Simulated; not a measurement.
Run report: Mo, single-point calculation

- system: Mo (4 atoms in the cell)
- method: DFT LDA, scalar-relativistic, plane waves, PAW, no spin polarisation

The structure derives from a Materials Project entry. It belongs to a series of runs on one base structure; here: band edges of the strained film's bulk.

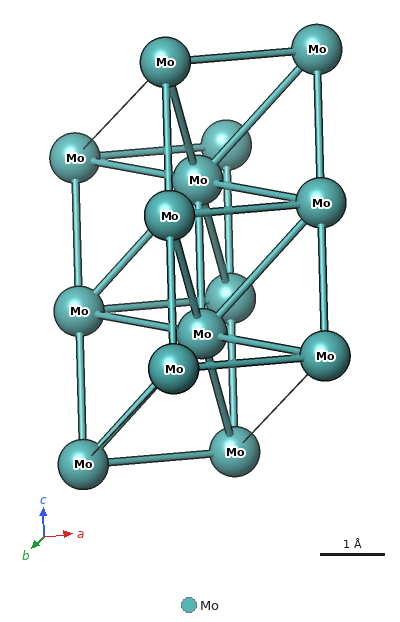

The structure (ball-and-stick view of the reduced cell, seen at an oblique angle). An atom can appear more than once, as a periodic image. Near neighbours in the periodic cell (some may lie outside the picture): Mo has 10 Mo at 2.69 to 2.86 Å.

Input
```yaml
crystal:
  lattice:
    - [6.6160010571, -8.43e-08, 0.0007161488]
    - [-3.3080006015, 5.729624904, 0.0009904112]
    - [-1.653829729, 1.432777065, 1.570986035]
  atoms:
    - { symbol: Mo, position: [0.25, 0.5, 0.0] }
    - { symbol: Mo, position: [0.0, 0.0, 0.0] }
    - { symbol: Mo, position: [0.75, 0.5, 0.0] }
    - { symbol: Mo, position: [0.5, 0.0, 0.0] }
basis:
  ecutwfc: 420
kpoints:
  mp_grid: { grid: [6, 6, 21] }
hamiltonian:
  xc: lda
scf:
  occupations: { method: gaussian, width: 0.1 }
output:
  forces: true
  stress: true
  eigenvalues: true
```

Run on 8 threads of Arm Neoverse N1, 24 GiB of memory available, shared host.

Command:
```bash
dft run input.yaml --threads 8 --pin off --max-ram 20480MiB --backend cpu --events-out ev --progress --plain --runs-dir out
```

What the program printed
```
Engine: dft, aarch64-unknown-linux-gnu
Pseudopotentials: kind: paw
Pseudopotential: Mo, paw, valence charge 14, recommended cutoff 420 eV (normal), Mo.paw
Functional definition: SPW92
  exchange = slater_x
  correlation = pw_c
Crystal: 4 atoms, lattice volume = 59.546 Å³
Basis set: ecut = 420 eV, 1151 PW (Γ)
Bands: 34, of which v1, the nominal top of the filled ones, is band 28 counted from 1 (27 counted from 0)
Symmetry: 8 space group operations
Space group: P-1 (ITA 2), of the structure as read, at distance tolerance 3.9e-5 Å
k-points: 380 of 756
Non-local potential: Mo, projectors of the file, l = 0: 3, l = 1: 2, l = 2: 2, l = 3: 1
PAW form: soft (Blöchl's): semilocal exchange-correlation on the pseudo side does not see the compensation charge
PAW frozen core: Mo, regenerated for the run's functional, and the local potential with it (the file was generated under x = pbe(κ = 0.804, μ = 0.2195149727645171), c = pbe(β = 0.06672455060314922))
PAW one-centre angular grid: Mo, 590 points (default); XC on 64 Gauss nodes
Initial density: superposition of atomic densities (neutral atoms: chi_scale 0, normalization atom), corrected by the library's trained network
Initial wavefunctions: pseudopotential atomic-orbital guess
Functional: x = slater, c = lda
SCF iter   1: F=—  HF=-19370.811100 eV  |F-HF|=—  |Δ(HF+E_count)|=         —  Δρ=7.43e-3  dr2=7.42e-3  ethr=1.77e-3  ⟨swp⟩=5.0  Hψ=47358  notcnv=0
preconditioner: auto → Kerker (q_TF=auto, 2.701 Å⁻¹)  [metal: Δε(μ)=0.001 eV  Ē_g=4.449 eV  σ=0.100 eV  W_gap=0.01  n_scr=14 (ndim 8)  ℏωp=23.6 eV  f_vac=0.000  D(μ)=3.21/eV (n_scr^D=32)]
SCF iter   2: F=—  HF=-19370.810517 eV  |F-HF|=—  |Δ(HF+E_count)|=   5.83e-4  Δρ=4.12e-3  dr2=2.25e-3  ethr=1.33e-5  ⟨swp⟩=1.4  Hψ=16583  notcnv=0
SCF iter   3: F=—  HF=-19370.810138 eV  |F-HF|=—  |Δ(HF+E_count)|=   3.78e-4  Δρ=1.86e-4  dr2=6.56e-6  ethr=4.02e-6  ⟨swp⟩=2.3  Hψ=23079  notcnv=0
SCF iter   4: F=—  HF=-19370.810134 eV  |F-HF|=—  |Δ(HF+E_count)|=   4.21e-6  Δρ=5.33e-5  dr2=5.75e-7  ethr=1.17e-8  ⟨swp⟩=2.5  Hψ=22833  notcnv=0
iter 5 did not close the SCF: its close was put off for the readings that it lacked (scf_convergence_deferred on its scf_iter line)
SCF iter   5: F=-19370.810134 eV  HF=-19370.810134 eV  |F-HF|=9.82e-10  |Δ(HF+E_count)|=   2.37e-7  Δρ=6.97e-6  dr2=1.38e-8  ethr=1.03e-9  ⟨swp⟩=1.0  Hψ=12606  notcnv=0
SCF iter   6: F=-19370.810134 eV  HF=-19370.810134 eV  |F-HF|=2.00e-10  |Δ(HF+E_count)|=   2.06e-9  Δρ=9.98e-7  dr2=3.65e-10  ethr=2.47e-11  ⟨swp⟩=3.9  Hψ=42223  notcnv=0
SCF 1 converged in 6 iterations: F = -19370.810134 eV  dr2 = 3.65e-10
  greatest PAW one-centre occupation: 0.999 electrons in one spin orbital (limit 2), on the Mo atom at site 3 (counted from 0), in its partial waves of l = 0
```

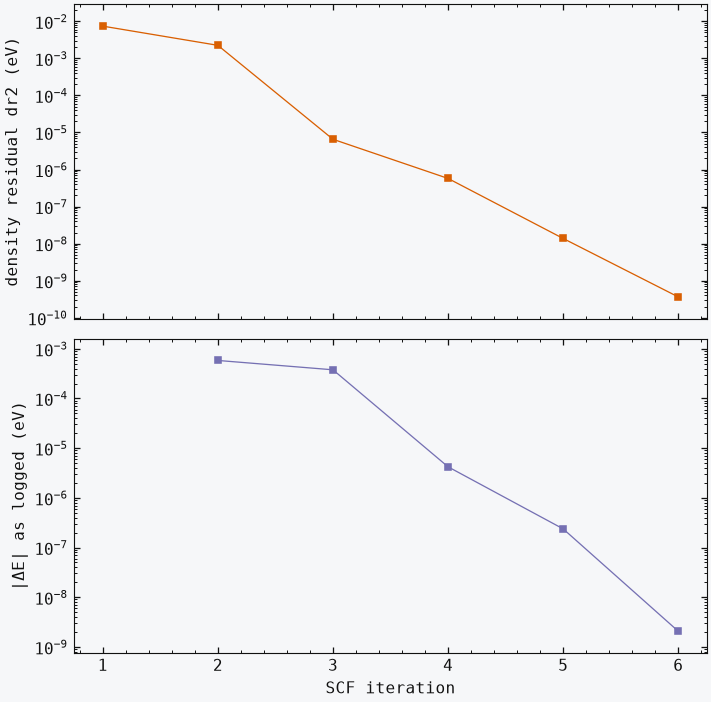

Convergence of the self-consistent field: density residual dr2 and size of the energy change against the SCF iteration. The residual falls at every step.

```
SCF converged after 6 iterations
Free energy (F): -19370.810134 eV
Harris-Foulkes:  -19370.810134 eV  (|F-HF|=2.00e-10)
Internal energy: -19370.793997 eV  (E = F + TS)
E sigma→0 (E₀):  -19370.802065 eV
Entropy (-TS):   -0.016138 eV (-4.034 meV/atom)
Fermi energy:    21.988679 eV
--- Per-component energies (eV) ---
  E_band       = -165.529323
  E_kinetic    = 1774.973008
  E_local      = -3024.060584  (includes V_loc(G=0)·N_el)
  E_nonlocal   = 592.782922
  E_hartree    = 1000.519444
  E_xc         = -733.022744
  E_vxc        = -919.017767  (∫ρ·V_xc dr)
  E_paw        = -12358.713084  (= ΣΔE_a)
  E_vpaw       = -591.245104  (= ΣTr[D̂ρ^β])
  E_aug_tail   = 0.000127  (compensation charges beyond the density's cutoff)
  E_ewald      = -6625.164350
  E_core_change = 1.891265  (= ΣΔE_core)
  E_smearing   = -0.016138  (= −TS)
  E_closure    = 0.000000  (closes the sum)
  Σ components = -19370.810134   (vs F -19370.810134, Δ=0.00e0)
--- Forces (eV/Å), atoms counted from 1 ---
  atom   1  Mo     0.00000000    -0.00000000     0.00000000
  atom   2  Mo     0.00000000     0.00000000     0.00000000
  atom   3  Mo     0.00000000    -0.00000000    -0.00000000
  atom   4  Mo     0.00000000     0.00000000     0.00000000
  max |Σ_I F_I| component: 7.44e-25 eV/Å
--- Stress (GPa, compression-positive) ---
      -11.897872      -0.052155       0.026342
       -0.052155      28.393064       0.054127
        0.026342       0.054127      -0.033424
  P = ⅓ Tr σ = 5.4873 GPa (54.873 kbar)
--- Band table (eV; the first three rows and the last of 380) ---
  k-point 0: bands = ["-39.0887", "-38.7705", "-38.7705", "-38.7362", "-13.8986", "-13.5969", "-13.5969", "-12.9738", "-12.9738", "-12.8709", "-12.4296", "-12.4296", "-12.4186", "-12.3161", "-12.2969", "-12.2106", "14.6497", "16.3101", "17.6926", "18.1623", "18.1623", "19.0171", "19.0171", "19.7170", "20.1314", "20.1314", "20.9941", "21.5076", "22.5736", "23.5126", "23.5126", "23.6498", "23.6498", "24.1742"]
  k-point 1: bands = ["-39.0754", "-38.7770", "-38.7640", "-38.7382", "-13.8603", "-13.6415", "-13.5748", "-12.9748", "-12.9262", "-12.8738", "-12.4485", "-12.4408", "-12.4343", "-12.3678", "-12.3258", "-12.2288", "14.8571", "16.4529", "17.7313", "17.8384", "18.1939", "19.0735", "19.1841", "19.7282", "20.2488", "20.3545", "21.0826", "21.4945", "22.4533", "23.0197", "23.1254", "23.3654", "23.9763", "24.0697"]
  k-point 2: bands = ["-39.0372", "-38.7813", "-38.7597", "-38.7436", "-13.7522", "-13.6805", "-13.5725", "-12.9527", "-12.8815", "-12.8651", "-12.5101", "-12.5062", "-12.4733", "-12.4548", "-12.4100", "-12.2821", "15.4455", "16.8701", "17.3398", "18.1545", "18.2670", "19.0239", "19.3285", "19.7838", "20.4396", "20.8044", "21.3453", "21.4812", "21.5688", "22.0115", "22.8126", "23.2989", "23.9107", "24.1715"]
  k-point 379: bands = ["-38.7482", "-38.7047", "-38.6953", "-38.6916", "-13.7193", "-13.7179", "-13.7120", "-13.6638", "-13.1712", "-13.0404", "-13.0269", "-12.8884", "-12.6813", "-12.6101", "-12.6020", "-12.5050", "17.5947", "17.7998", "17.9137", "17.9399", "18.6874", "18.8627", "19.1910", "19.2684", "20.1228", "20.2619", "20.4082", "20.4523", "22.3628", "22.5760", "22.6917", "23.1069", "24.9755", "25.3174"]
```

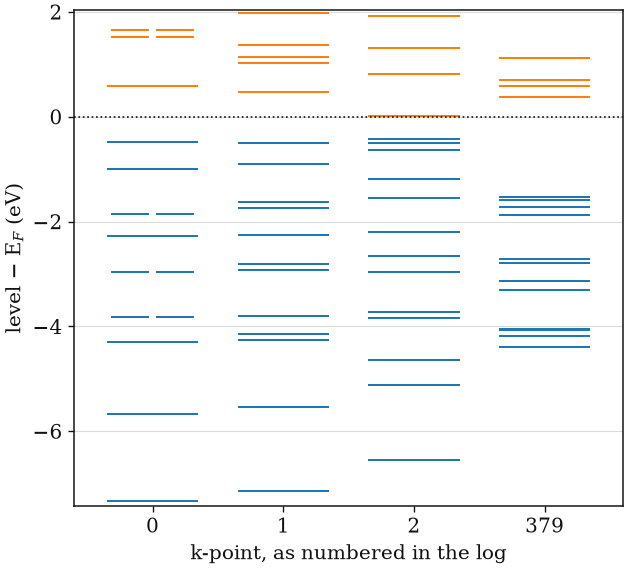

Kohn–Sham levels near the Fermi level (dotted) at the few k-points that the log prints; levels within 0.02 eV of each other stand side by side. The system is metallic on the full mesh.

Summary

```json
{"quantity": "outcome", "value": "converged"}
{"quantity": "space group (tolerance 0.01 Å)", "value": "Immm (71)"}
{"quantity": "electrons treated", "value": "56"}
{"quantity": "free energy", "value": "−19370.8101 eV"}
{"quantity": "Fermi energy", "value": "21.989 eV"}
{"quantity": "gap on the k-point mesh", "value": "none (metallic)"}
{"quantity": "pressure", "value": "5.49 GPa"}
{"quantity": "largest force (length of the vector)", "value": "under 0.001 eV/Å"}
{"quantity": "wall time", "value": "9.2 s (CPU time 66 s)"}
{"quantity": "peak memory", "value": "0.8 GiB"}
```
